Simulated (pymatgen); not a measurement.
# VCu₃S₄: X-ray and neutron lines compared

VCu₃S₄, cubic, space group P4̄3m (No. 215); a = 5.391 Å. The two patterns below are simulations from the same structure, for Cu Kα radiation (1.5418 Å) and neutrons of 1.225 Å (without magnetic scattering). The axis d doesn’t depend on the wavelength, so lines of the same planes stand at the same place.

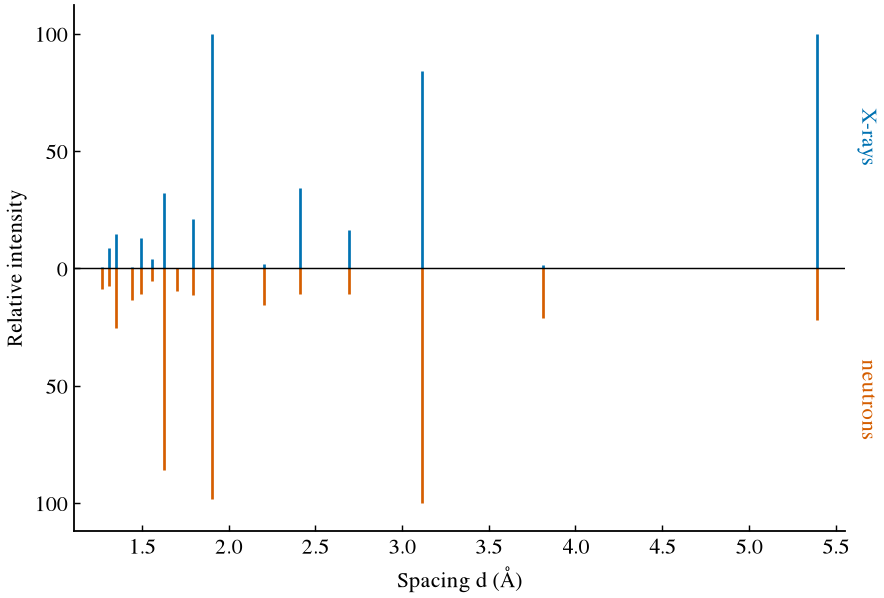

In the range that both cover, (220) (d = 1.906 Å) is the strongest line with X-rays and (111) (d = 3.113 Å) with neutrons. (311) goes from 32 % with X-rays to 86 % with neutrons. (100) goes from 100 % with X-rays to 22 % with neutrons. X-rays scatter from electrons, so Cu with 29 of them outweighs S with 16, and the atoms' scattering falls off towards small d. Neutrons scatter from nuclei, without such a fall-off, and with scattering lengths that have nothing to do with the number of electrons: 7.7 fm for Cu, −0.4 fm for V and 2.8 fm for S. The negative sign of V means a phase opposite to that of the other nuclei. Both patterns are scaled to their strongest line in the range shown; lines under about 0.5 % are missing.

Wall times of the underlying runs (pymatgen, VCu3S4), all on 1 thread of Arm Neoverse V1, shared host:

| run | wall time |
| --- | --- |
| X-ray powder pattern | 1.5 s |
| neutron powder pattern | 1.6 s |
